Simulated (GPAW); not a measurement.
# The F K edge of NaHF₂ in polarised light

NaHF₂ (space group R3̄m, No. 166), with a = 3.474 Å and c = 13.750 Å. The nearest neighbour of the absorbing F atom is H at 1.13 Å. The F K edge was computed with LDA in GPAW, from dipole transitions into the empty bands. One of the 24 atoms of the repeated cell carries a full core hole. The lines are broadened by a Gaussian of 0.9 eV full width that widens to 3.5 eV at 25 eV.

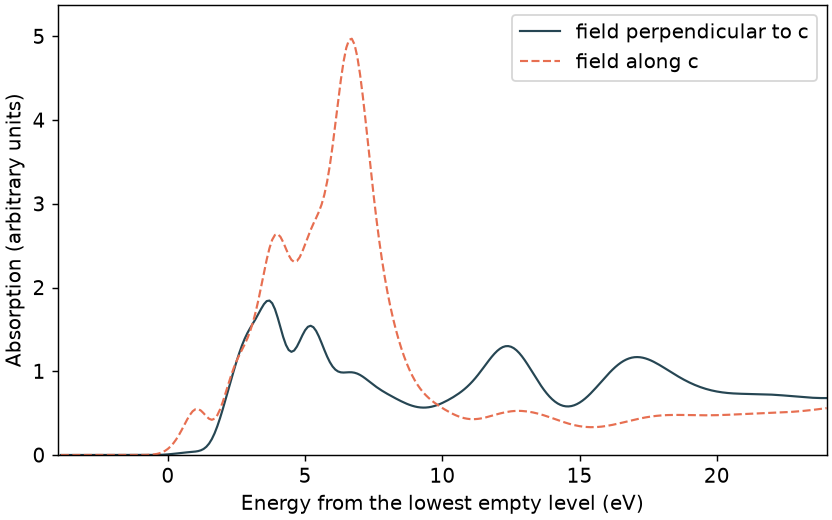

The highest maximum belongs to the field along c, at 6.7 eV; the curve for the field perpendicular to c peaks at 3.7 eV with 37 % of that height. Over the first 5 eV the field along c meets 1.5 times the absorption of the field perpendicular to c. At a K edge the field picks out the empty p states that point along it, so the difference shows how these are oriented. The curves are means over the equivalent atoms of the cell. With holes 6.9 Å apart the shape may not be converged with the size of the cell.

Wall times of the underlying runs (GPAW, LDA, NaHF2, cutoff 500 eV), all on 4 MPI ranks of Arm Neoverse V2, shared host:

| run | atoms | k-mesh | spectrum's k-mesh | empty bands | core hole | wall time |
| --- | --- | --- | --- | --- | --- | --- |
| SCF | 4 | 8×8×8 | – | – | – | 22 s |
| core-level spectrum | 24 | 3×3×3 | 4×4×4 | 173 | FCH | 9.5 min |
